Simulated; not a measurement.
# PbF₂: the dielectric function

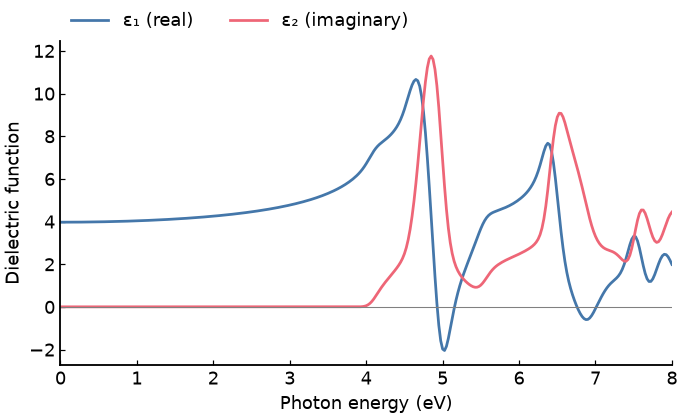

Fluorocronite (PbF₂), cubic, space group Fm3̄m (No. 225), with a = 5.927 Å. The program computed the response with PBEsol and spin–orbit coupling, from independent transitions between the bands, on a mesh of 10 × 10 × 10 k-points with the bands interpolated in between, with Gaussian lines of 0.17 eV full width.

The curve of ε₁ starts from ε∞ = 3.97, which gives a refractive index of 1.99 for light well below the gap. ε₂ is largest at 4.8 eV, where it reaches 11.8, with further clear peaks at 6.5 and 7.6 eV. ε₁ first turns negative at 4.9 eV. The smallest vertical gap is 4.08 eV; what little ε₂ shows below it comes from the line width.

The attraction between electron and hole is left out; with a gap this wide it binds excitons that shape the first part of a measured spectrum. Local fields are left out too. The gap of PBEsol is as a rule too small: direct transitions that show just above it here may need more energy in the real crystal.

Cost of the run (SCF, optical response and bands, PBEsol, spin-orbit, PbF2, 3 atoms, k-mesh 7×7×7, cutoff 420 eV, dense mesh 10×10×10): 1.7 min of wall time on 4 threads of AMD EPYC 7571, shared host.
